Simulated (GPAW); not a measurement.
# NbRu (C2/m): the Nb L₃ absorption edge

What does one-electron theory with a core hole give for the Nb L₃ edge of NbRu (C2/m)?

Program: GPAW 26.7.0. Level of theory: X-ray absorption from dipole matrix elements to empty bands, plane-wave PAW LDA. Results are calculated unless marked as measured.

## 1. The structure

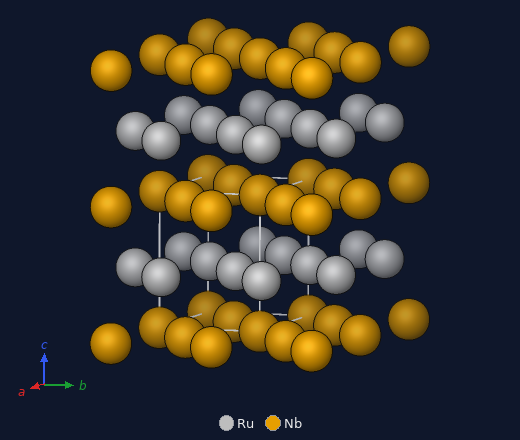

The starting structure, seen slightly off an axis (ruthenium light grey, niobium orange). 2×2×2 cells are drawn. This picture shows the conventional cell, with its axes. Some periodic images of atoms are drawn too.

Structure file:

```
Ru Nb
1.0
     2.32893   -1.63712    0.00000
     2.32893    1.63712    0.00000
    -0.01449    0.00000    4.23709
Ru Nb
1 1
Cartesian
  2.3217 0.0000 2.1185
  0.0000 0.0000 0.0000
```

## 2. Ground state of the crystal

The ground state comes first: it tells whether the system has a gap, which decides how the excited electron is treated.

The input, scf.py:

```python
import numpy as np
from ase import Atoms
from ase.parallel import parprint, paropen
from gpaw import GPAW, PW, FermiDirac, Mixer, MixerDif, setup_paths
from gpaw.test import gen
setup_paths.insert(0, '.')
gen('Nb', name='nch2p', xcname='LDA', corehole=(2, 1, 0), write_xml=True)
from gpaw.mpi import world
world.barrier()

atoms = Atoms('RuNb',
    cell=[[2.32893325, -1.637125, 0],
     [2.32893325, 1.637125, 0],
     [-0.01448657, 0, 4.23708702]],
    scaled_positions=[[0.5, 0.5, 0.5],
     [0, 0, 0]],
    pbc=True)
atoms.calc = calc = GPAW(legacy_gpaw=True, mode=PW(430), xc='LDA', setups={1: 'nch2p'},
    kpts={'size': (9, 9, 6), 'gamma': True}, occupations=FermiDirac(0.05),
    charge=0, mixer=Mixer(0.1, 5, 50), maxiter=150,
    convergence={'density': 0.0001}, txt='scf.txt')
energy = atoms.get_potential_energy() + calc.get_reference_energy()
ef = calc.get_fermi_level()
out = dict(energy=energy, fermi=ef, forces=atoms.get_forces().tolist())
parprint(f'all-electron energy {energy:.4f} eV, Fermi level {ef:.4f} eV')
ev = np.array([[calc.get_eigenvalues(k, s) for k in range(len(calc.get_ibz_k_points()))] for s in range(calc.get_number_of_spins())])
out['homo'], out['lumo'], out['counts'] = ev[ev < ef].max(), ev[ev > ef].min(), sorted(set((ev < ef).sum((0, 2)).tolist()))
out['filled'] = (ev[:, 0] < ef).sum(1).tolist()
import json
with paropen('out.json', 'w') as f:
    json.dump(out, f)
```

Started as:

```
$ OMP_NUM_THREADS=1 mpirun -n 2 gpaw python scf.py
```

Numbers of over 12 decimals in the logs are rounded to 6 here.

The log of the run:

```text
Input parameters:
  convergence: {density: 0.0001}
  kpts: {gamma: True,
         size: (9, 9, 6)}
  maxiter: 150
  mixer: {backend: pulay,
          beta: 0.1,
          method: separate,
          nmaxold: 5,
          weight: 50}
  mode: {ecut: 430.0,
         name: pw}
  occupations: {fixmagmom: False,
                name: fermi-dirac,
                width: 0.05}
  setups: {1: nch2p}

Initialize ...

[... PAW data sets ...]

Reference energy: -226918.945014  # eV

Spin-paired calculation

[... convergence settings ...]
Symmetries present (total): 4
  [... symmetry matrices ...]

486 k-points: 9 x 9 x 6 Monkhorst-Pack grid + [0.000000,0.000000,1/12]
140 k-points in the irreducible part of the Brillouin zone
       k-points in crystal coordinates                weights
   0:     0.00000000    0.00000000    0.00000000          1/486
   1:     0.00000000    0.00000000    0.16666667          2/486
   2:     0.00000000    0.00000000    0.33333333          2/486
   3:     0.00000000    0.00000000    0.50000000          1/486
   4:     0.11111111   -0.11111111    0.00000000          2/486
   5:     0.11111111   -0.11111111    0.16666667          4/486
   6:     0.11111111   -0.11111111    0.33333333          4/486
   7:     0.11111111   -0.11111111    0.50000000          2/486
   8:     0.11111111    0.00000000   -0.33333333          4/486
   9:     0.11111111    0.00000000   -0.16666667          4/486
          ...
 139:     0.44444444    0.44444444    0.50000000          2/486

Wave functions: Plane wave expansion
  Cutoff energy: 430.000 eV
  Number of coefficients (min, max): 637, 671
  Pulay-stress correction: 0.000000 eV/Ang^3 (de/decut=0.000000)
  Using FFTW library
  Wavefunction extrapolation:
    Improved wavefunction reuse through dual PAW basis

Occupation numbers: Fermi-Dirac:
  width: 0.0500  # eV

Eigensolver
   Davidson(niter=2)

Densities:
  Coarse grid: 14*14*21 grid
  Fine grid: 28*28*42 grid
  Total Charge: 0.000000

Density mixing:
  Method: separate
  Backend: pulay
  Linear mixing parameter: 0.1
  old densities: 5
  Width of damping distribution: 1.1
  Damping of long wavelength oscillations: 50

[... Hamiltonian set-up ...]
Number of atoms: 2
Number of atomic orbitals: 26
Number of bands in calculation: 22
Number of valence electrons: 29
Bands to converge: occupied

... initialized

Initializing position-dependent things.

Density initialized from atomic densities
Creating initial wave functions:
  22 bands from LCAO basis set

             Ru

       Nb

Atomic positions and initial magnetic moments

Positions:
   0 Ru     2.321690    0.000000    2.118544    ( 0.0000,  0.0000,  0.0000)
   1 Nb     0.000000    0.000000    0.000000    ( 0.0000,  0.0000,  0.0000)

Unit cell:
           periodic     x           y           z      points  spacing
  1. axis:    yes    2.328933   -1.637125    0.000000    14     0.1913
  2. axis:    yes    2.328933    1.637125    0.000000    14     0.1913
  3. axis:    yes   -0.014487    0.000000    4.237087    21     0.2018

  Lengths:   2.846772   2.846772   4.237112
  Angles:   90.160259  90.160259  70.210647

Effective grid spacing dv^(1/3) = 0.1987

iter:   1   -23.904662
iter:   2   -23.386712   -1.67  -1.20
iter:   3   -22.434615   -1.19  -1.27
iter:   4   -22.415246   -2.66  -1.72
iter:   5   -22.413928   -2.12  -1.78
iter:   6   -22.385336   -2.74  -2.15
iter:   7   -22.385764   -3.70  -2.67
iter:   8   -22.383981c  -3.92  -2.77
iter:   9   -22.383985c  -5.12  -3.55
iter:  10   -22.383982c  -5.95  -3.79
iter:  11   -22.383981c  -6.06  -3.82
iter:  12   -22.383979c  -7.86c -4.38c

Converged after 12 iterations.

Dipole moment: (-0.000000, 0.000000, 0.000000) |e|*Ang

Energy contributions relative to reference atoms: (reference = -226918.945014)

Kinetic:        -10.550240
Potential:       +1.474294
External:        +0.000000
XC:             -13.009373
Entropy (-ST):   -0.018868
Local:           -0.289226
SIC:             +0.000000
--------------------------
Free energy:    -22.393414
Extrapolated:   -22.383979

Showing only first 2 kpts
 Kpt  Band  Eigenvalues  Occupancy
  0    12     10.25969    2.00000
  0    13     11.24665    1.99999
  0    14     11.62476    1.97898
  0    15     12.55817    0.00000

  1    12     10.35054    2.00000
  1    13     11.06117    2.00000
  1    14     11.58783    1.98990
  1    15     12.06206    0.02951

Fermi level: 11.85199

No gap
No difference between direct/indirect transitions

Forces in eV/Ang:
  0 Ru    0.00000    0.00000    0.00000
  1 Nb    0.00000    0.00000    0.00000
Scalar-relativistic atomic LDA calculation for Nb (Niobium, Z=41)
Core hole in 2p state (2p occupation: 6.0)
750 radial gridpoints.
|------------------------------------------------|
|------------------------------------------------|
[... the atom generator's iteration count ...]

Energy contributions:
-------------------------
Kinetic:    +3924.349006
XC:          -114.535043
Potential:  -7624.229369
-------------------------
Total:      -3814.415406

state      eigenvalue         ekin         rmax
-----------------------------------------------
1s^2.0 :  -689.722700   874.891815        0.024
2s^2.0 :   -96.519975   176.274523        0.133
2p^6.0 :   -86.298415   170.197354        0.106
3s^2.0 :   -16.082518    45.911930        0.396
3p^6.0 :   -12.733504    42.470449        0.390
3d^10.0:    -7.224835    37.188218        0.334
4s^2.0 :    -2.147256    10.085405        1.029
4p^6.0 :    -1.272113     8.016821        1.121
4d^4.0 :    -0.117890     3.241775        1.505
5s^1.0 :    -0.154075     1.064641        3.054
5p^0.0 :    -0.044881     0.493518        4.186
-----------------------------------------------
(units: Bohr and Hartree)

Generating PAW setup
Kinetic energy of the core from tauc = 3913.54769768229
Cutoffs:
rc(s)=2.500
rc(p)=2.500
rc(d)=2.350
rc(vbar)=2.410
rc(comp)=2.400
rc(nct)=2.500

Kinetic energy of the core states: 3842.045532
Charge: 0.0
Core electrons: 28.0
Valence electrons: 13.0
Pseudo-core charge: 0.000676
Shape function alpha=1.736
Pseudo-electron charge 7.240382
state    eigenvalue         norm
--------------------------------
4s(2) :    -2.147256     0.451572
5s(1) :    -0.154075     0.979287
4p(6) :    -1.272113     0.378028
5p(0) :    -0.044881     0.981254
4d(4) :    -0.117890     0.772277
*d    :     0.882110
--------------------------------

Diagonalizing with gridspacing h=0.050

state   all-electron     PAW
-------------------------------
4s:      -2.147256    -2.147715
4p:      -1.272113    -1.273042
4d:      -0.117890    -0.118306
*f:                    0.064407
-------------------------------
all-electron energy -226941.3290 eV, Fermi level 11.8520 eV
```

The job ended after 32 s (2 MPI ranks of Arm Neoverse N1, shared host; peak memory 0.19 GiB; 64 s of CPU time).

The mesh shows no gap, so the system is treated as a metal and the core electron is put at the Fermi level (neutral cell).

## 3. Spectrum without a core hole, Nb atom 2

This cheap baseline ignores the attraction of the hole: it shows the absorber's empty states as they are in the ground state. The data set with a hole of occupation 0 only carries the core orbital.

The absorber has 4 Ru at 2.68 Å, 4 Nb at 2.85 Å, 4 Ru at 3.14 to 3.15 Å and 2 Nb at 3.27 Å (14-fold, site symmetry 2/m).

The input, xas.py:

```python
import numpy as np
from ase import Atoms
from ase.parallel import parprint, paropen
from gpaw import GPAW, PW, FermiDirac, Mixer, MixerDif, setup_paths
from gpaw.test import gen
setup_paths.insert(0, '.')
gen('Nb', name='nch2p', xcname='LDA', corehole=(2, 1, 0), write_xml=True)
from gpaw.mpi import world
world.barrier()

atoms = Atoms('RuNb',
    cell=[[2.32893325, -1.637125, 0],
     [2.32893325, 1.637125, 0],
     [-0.01448657, 0, 4.23708702]],
    scaled_positions=[[0.5, 0.5, 0.5],
     [0, 0, 0]],
    pbc=True)
atoms.calc = calc = GPAW(legacy_gpaw=True, mode=PW(430), xc='LDA', setups={1: 'nch2p'},
    kpts={'size': (13, 13, 8), 'gamma': True}, occupations=FermiDirac(0.1),
    charge=0, mixer=Mixer(0.1, 5, 50), maxiter=150,
    convergence={'density': 0.0001}, txt='scf.txt')
energy = atoms.get_potential_energy() + calc.get_reference_energy()
ef = calc.get_fermi_level()
out = dict(energy=energy, fermi=ef, forces=atoms.get_forces().tolist())
parprint(f'all-electron energy {energy:.4f} eV, Fermi level {ef:.4f} eV')
ev = np.array([[calc.get_eigenvalues(k, s) for k in range(len(calc.get_ibz_k_points()))] for s in range(calc.get_number_of_spins())])
out['homo'], out['lumo'], out['counts'] = ev[ev < ef].max(), ev[ev > ef].min(), sorted(set((ev < ef).sum((0, 2)).tolist()))
out['filled'] = (ev[:, 0] < ef).sum(1).tolist()

from ase.units import Ha
from gpaw.xas import dipole_matrix_elements
nb = int(calc.get_number_of_electrons() / 2) + 33
top = nb
nscf = calc.fixed_density(kpts={'size': (10, 10, 6), 'gamma': True},
    convergence={'eigenstates': 1.0}, txt='nscf.txt')
nscf.diagonalize_full_hamiltonian(nbands=nb)
cell = atoms.cell.array
ops = [cell.T @ U.T @ np.linalg.inv(cell.T) for U in nscf.wfs.kd.symmetry.op_scc]
E = np.arange(-25, 34, 0.1)
fwhm = np.interp(E, [4, 25], [1.66, 3.5])
Y, X, zero, highest = 0, 0, 1e9, 1e9
for spin in range(nscf.get_number_of_spins()):
    wfs = nscf.wfs
    A = dipole_matrix_elements(wfs.setups[1])
    eps = np.zeros((wfs.kd.nibzkpts, nb))
    d = np.zeros((3, A.shape[1], wfs.kd.nibzkpts, nb), complex)
    for kpt in wfs.kpt_u:
        if kpt.s == spin and 1 in kpt.P_ani:
            eps[kpt.k] = kpt.eps_n * Ha
            d[:, :, kpt.k] = (kpt.weight * wfs.nspins / 2) ** 0.5 * np.inner(A, kpt.P_ani[1])
    world.sum(eps)
    world.sum(d)
    T = np.einsum('amkn,bmkn->abkn', d, d.conj()).real
    T = sum(np.einsum('ai,ijkn,bj->abkn', R, T, R) for R in ops) / len(ops)
    empty = eps > ef
    zero, highest = min(zero, eps[empty].min()), min(highest, eps[:, top - 1].min())
    lines = [(eps, T, empty)] if spin == 0 else lines + [(eps, T, empty)]
for eps, T, empty in lines:
    f = np.einsum('aakn->akn', T).reshape(3, -1)
    x = eps.ravel() - zero
    w = np.interp(x, E, fwhm) / 2.35482
    g = np.exp(-0.5 * ((E[:, None] - x) / w) ** 2) / (w * (2 * np.pi) ** 0.5)
    Y = Y + (f * empty.ravel()) @ g.T
    X = X + (f * ~empty.ravel()) @ g.T
out.update(E=E.round(2).tolist(), xas=Y.tolist(), xes=X.tolist(), zero=zero, valid=highest - zero, nk=len(eps), nb=nb)
for i in range(0, len(E), 10):
    parprint(f'{E[i]:7.2f}', *(f'{v:10.3e}' for v in Y[:, i]))
import json
with paropen('out.json', 'w') as f:
    json.dump(out, f)
```

Started as:

```
$ OMP_NUM_THREADS=1 mpirun -n 2 gpaw python xas.py
```

The log of the run:

```text
Input parameters:
  convergence: {density: 0.0001}
  kpts: {gamma: True,
         size: (13, 13, 8)}
  maxiter: 150
  mixer: {backend: pulay,
          beta: 0.1,
          method: separate,
          nmaxold: 5,
          weight: 50}
  mode: {ecut: 430.0,
         name: pw}
  occupations: {fixmagmom: False,
                name: fermi-dirac,
                width: 0.1}
  setups: {1: nch2p}

Initialize ...

[...]
*d    :     0.882110
--------------------------------

Diagonalizing with gridspacing h=0.050

state   all-electron     PAW
-------------------------------
4s:      -2.147256    -2.147715
4p:      -1.272113    -1.273042
4d:      -0.117890    -0.118306
*f:                    0.064407
-------------------------------
all-electron energy -226941.3135 eV, Fermi level 11.8597 eV
[...]
32.00  9.989e-06  1.096e-05  1.008e-05
  33.00  1.019e-05  1.097e-05  1.008e-05
[key lines of the parts left out:]
Converged after 14 iterations.
Dipole moment: (-0.000000, 0.000000, -0.000000) |e|*Ang
Free energy:    -22.408706
Fermi level: 11.85970
```

Wall time 3.2 min (2 MPI ranks); peak memory 0.37 GiB.

The Nb L₃ spectrum, Nb atom 2, no core hole (energy from the lowest empty level; intensity scaled to a mean of 1 over the first 20 eV; polarised curves are means over the symmetry-equivalent atoms):

```csv
E (eV),isotropic,ε ∥ x,ε ∥ y,ε ∥ z
-2.0,0.00,0.00,0.00,0.00
-0.5,0.33,0.36,0.31,0.32
1.0,1.69,1.62,1.59,1.87
2.5,3.27,3.15,3.13,3.54
4.0,1.89,1.88,2.08,1.72
5.5,0.81,0.93,0.82,0.68
7.0,0.58,0.63,0.53,0.57
8.5,0.37,0.35,0.36,0.40
10.0,0.57,0.45,0.61,0.63
11.5,0.70,0.67,0.71,0.72
13.0,0.69,0.73,0.67,0.66
14.5,0.69,0.75,0.67,0.65
16.0,0.64,0.68,0.62,0.61
17.5,0.59,0.58,0.63,0.57
19.0,0.63,0.60,0.66,0.64
20.5,0.56,0.54,0.54,0.60
22.0,0.45,0.45,0.44,0.46
23.5,0.47,0.48,0.46,0.46
25.0,0.52,0.54,0.49,0.52
26.5,0.53,0.54,0.51,0.53
28.0,0.53,0.52,0.53,0.53
29.5,0.53,0.51,0.54,0.54
31.0,0.54,0.51,0.57,0.54
```

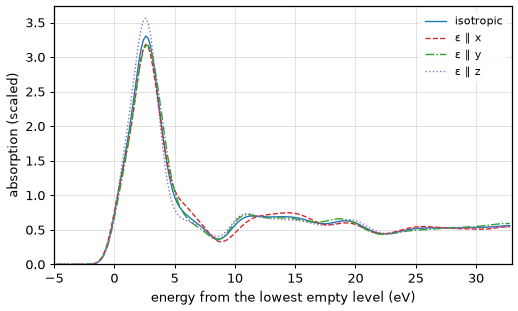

The Nb L₃ edge, Nb atom 2, no core hole: main maxima at 2.6 and 11.4 eV.

Main maxima below 30 eV (height): 2.6 eV (3.30) and 11.4 eV (0.70). At an L edge the dipole rule selects empty d (and weakly s) states on the absorber, and the strong line at the onset measures the empty part of its d band.

The same matrix elements for filled bands give the Nb L₃ emission of Nb atom 2 (ground-state approximation; energy from the lowest empty level, largest value 1):

```csv
E (eV),emission
-24.0,0.00
-22.5,0.00
-21.0,0.00
-19.5,0.00
-18.0,0.00
-16.5,0.00
-15.0,0.00
-13.5,0.00
-12.0,0.00
-10.5,0.00
-9.0,0.00
-7.5,0.00
-6.0,0.06
-4.5,0.57
-3.0,0.99
-1.5,0.93
0.0,0.49
1.5,0.02
3.0,0.00
```

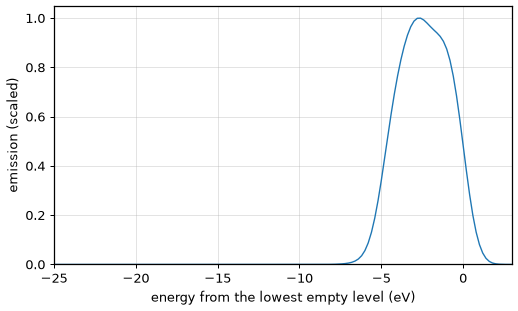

X-ray emission from the filled bands.

Emission maxima: -2.6 eV (1.00).

## 4. Supercell without a hole, the energy reference

The photon energy needs a difference of total energies, so the cell and mesh of the coming hole run are first run without a hole.

Edit scf.py of step 2 so:

```diff
@@ -10,11 +10,17 @@
 
-atoms = Atoms('RuNb',
-    cell=[[2.32893325, -1.637125, 0],
-     [2.32893325, 1.637125, 0],
-     [-0.01448657, 0, 4.23708702]],
-    scaled_positions=[[0.5, 0.5, 0.5],
-     [0, 0, 0]],
+atoms = Atoms('Ru4Nb4',
+    cell=[[0.01448657, 3.27425, -4.23708702],
+     [0.01448657, -3.27425, -4.23708702],
+     [-4.6578665, 3.27425, 0]],
+    scaled_positions=[[0, 0.5, 0.5],
+     [0, 0.5, 0],
+     [0.5, 0, 0.5],
+     [0.5, 0, 0],
+     [0, 0, 0],
+     [0, 0, 0.5],
+     [0.5, 0.5, 0],
+     [0.5, 0.5, 0.5]],
     pbc=True)
-atoms.calc = calc = GPAW(legacy_gpaw=True, mode=PW(430), xc='LDA', setups={1: 'nch2p'},
-    kpts={'size': (9, 9, 6), 'gamma': True}, occupations=FermiDirac(0.05),
+atoms.calc = calc = GPAW(legacy_gpaw=True, mode=PW(430), xc='LDA', setups={4: 'nch2p'},
+    kpts={'size': (6, 6, 6), 'gamma': True}, occupations=FermiDirac(0.1),
     charge=0, mixer=Mixer(0.1, 5, 50), maxiter=150,
```

Started as:

```
$ OMP_NUM_THREADS=1 mpirun -n 2 gpaw python scf.py
```

The log of the run:

```text
Input parameters:
  convergence: {density: 0.0001}
  kpts: {gamma: True,
         size: (6, 6, 6)}
  maxiter: 150
  mixer: {backend: pulay,
          beta: 0.1,
          method: separate,
          nmaxold: 5,
          weight: 50}
  mode: {ecut: 430.0,
         name: pw}
  occupations: {fixmagmom: False,
                name: fermi-dirac,
                width: 0.1}
  setups: {4: nch2p}

Initialize ...

[...]
<dir> UserWarning: Initial realspace grid (27,27,28) inconsistent with symmetries.
  warnings.warn(
<dir> UserWarning: Using symmetrized grid: (28,28,28).

  warnings.warn('Using symmetrized grid: ({},{},{}).\n'.format(*N_c))
<dir> UserWarning: Initial realspace grid (27,27,28) inconsistent with symmetries.
  warnings.warn(
<dir> UserWarning: Using symmetrized grid: (28,28,28).

  warnings.warn('Using symmetrized grid: ({},{},{}).\n'.format(*N_c))
all-electron energy -907765.2466 eV, Fermi level 11.8563 eV
[key lines of the parts left out:]
Converged after 14 iterations.
Dipole moment: (0.000000, 0.000000, 0.000000) |e|*Ang
Free energy:    -89.632264
Fermi level: 11.85626
```

Elapsed: 5.6 min, on 2 MPI ranks; peak memory 0.42 GiB; 11 min of CPU time.

Reference energy: -907765.247 eV with the cores included.

[end of part 1 of 2]

[Banner, clock and machine lines of the logs are left out without a mark of their own.]

[Logs are printed without paths, hosts, clocks, repeated set-up lines and the standing remarks that a program may print on its own settings, such as how far it seeks lower states.]

[Hosts, paths, dates, database ids (printed as entryN), source tags and the programs' standing remarks are cut or masked in the printed files.]

[Lists of maxima count a maximum above −3 eV only where it reaches 4 % of the highest in the window and stands out from its surroundings by 2 % of it (1.5 % where it reaches 55 %); shoulders and weaker maxima are passed over, and of the rest the first, up to two pre-edge ones and the few strongest are named.]
